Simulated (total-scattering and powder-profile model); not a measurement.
# When intensities mislead: texture in Mg₃Au

Mg₃Au (space group P3̄c1, No. 165); a = 8.040 Å and c = 8.460 Å. The lines were simulated for Cu Kα₁ and Kα₂ radiation, once for crystallites that point in all directions alike and once for a sample with a preferred orientation. Lines that stand closer than their width are drawn as one, and each pattern is scaled to its own strongest.

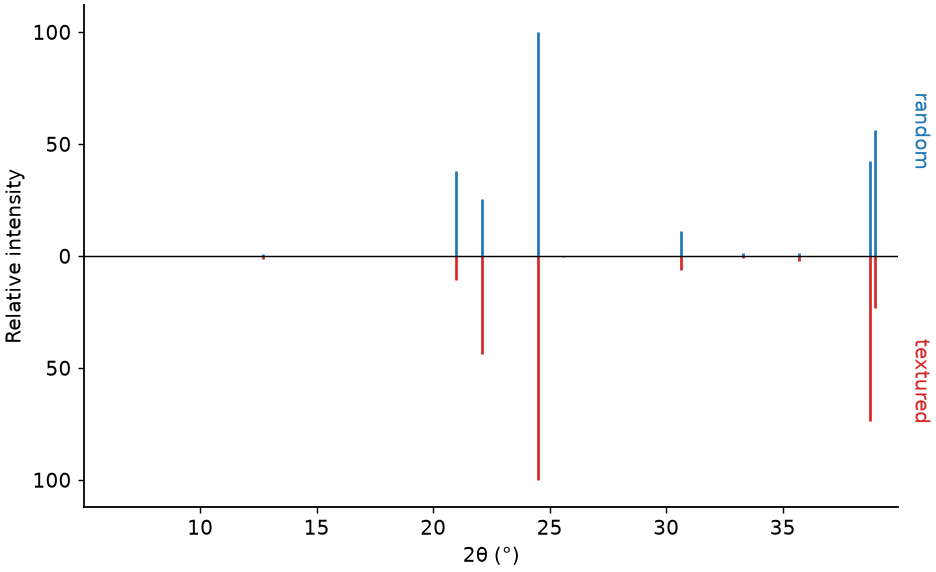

The clearest sign is the peak at 39.0°, (113): 56 % of the strongest in the random powder, 23 % in the textured one. The texture follows the March–Dollase function with parameter 1.5, over 1: crystallites lie mostly with (001) planes standing on the sample's surface, as needles do, and reflections of planes near to (001) lose. All lines stay in place. Only the intensities mislead, for instance when they are used to find atomic positions or phase fractions.
